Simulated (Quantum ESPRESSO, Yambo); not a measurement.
A series of runs on WSe2 (P6_3/mmc).

The database entry behind the starting cell differs from later determinations by our own check (a about 0.2 % long), so it need not match the best structure at ambient conditions.

```
W Se
1.0
     3.29000    0.00000    0.00000
    -1.64500    2.84922    0.00000
     0.00000    0.00000   12.97000
W Se
2 4
Cartesian
  0.0000 1.8995 3.2425
  1.6450 0.9497 9.7275
  0.0000 1.8995 8.0544
  1.6450 0.9497 1.5694
  0.0000 1.8995 11.4006
  1.6450 0.9497 4.9156
```

The cell and positions come from the Crystallography Open Database and are kept as given unless a step says otherwise. Spin-orbit coupling is left out unless a run names it.

G0W0 on PBE (6×6×1 mesh, Godby-Needs plasmon pole) with the bands raised and the other setting held. Program: Yambo 5.3.0.

```
                             run  1000 / bands  G0W0 gap (eV)
321 bands, screening to 115.6 eV         3.115          1.215
153 bands, screening to 115.6 eV         6.536          1.186
107 bands, screening to 115.6 eV         9.346          1.191
 83 bands, screening to 115.6 eV         12.05          1.237
```

Fit the values against 1000 / bands by a straight line and predict the withheld run, 230 bands, screening to 115.6 eV (1000 / bands = 4.348). How good is the prediction?

Least squares: the means are x = 7.761 and y = 1.207 eV; Σ(x − x̄)(y − ȳ) = 0.0915 and Σ(x − x̄)² = 43.98, so the slope is 0.002081.

G0W0: 1.191 +0.00208 x eV, with an r.m.s. residual of 0.019 eV. It predicts 1.200 eV; the run gave 1.203 eV, a miss of +0.003 eV, 6 % of the range of the series. The miss is well under the scatter of the fit, which is partly luck.

With all rows in place the slope between neighbours lies between -0.01004 and +0.01708, so the series is no line and its intercept is not to be trusted.

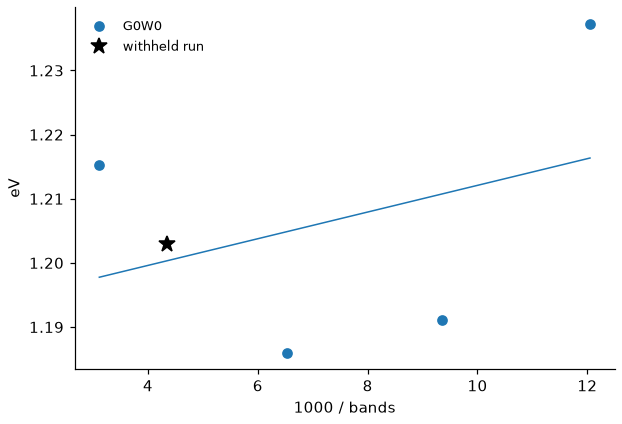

The fit and the withheld run.

Bands and cutoff are coupled, so one setting never gives the basis limit.

Limits: not at the basis limit; no spin-orbit coupling; coarse k mesh.

Measured cost of this study's runs, whether or not they are used above (PBE, WSe2, 6 atoms, cutoff 104 Ry), on shared hosts:

| program | run | k-mesh | bands | hardware | wall time |
| --- | --- | --- | --- | --- | --- |
| Quantum ESPRESSO's pw.x | SCF | 6×6×2 | – | 8 MPI ranks of AMD EPYC 7R43 (Zen 3) | 54 s |
| Quantum ESPRESSO's pw.x | states at fixed density | 6×6×1 | 424 | 8 MPI ranks of AMD EPYC 7R43 (Zen 3) | 1.8 min |

Each time is that of one step. Some steps read the files of earlier runs, which need not all be listed here.

[Paths, hosts, dates, memory and timing lines, banners, echoed tables and standing remarks are left out of the program output.]

[Logs are printed without paths, hosts, clocks, repeated set-up lines and the standing remarks that a program may print on its own settings, such as how far it seeks lower states.]

[Runs of the session that timed out or met a known fault of the program may be left out.]

[Hosts, paths, dates, database ids (printed as entryN), source tags and the programs' standing remarks are cut or masked in the printed files.]

[This study's Quantum ESPRESSO runs used version 7.5.]
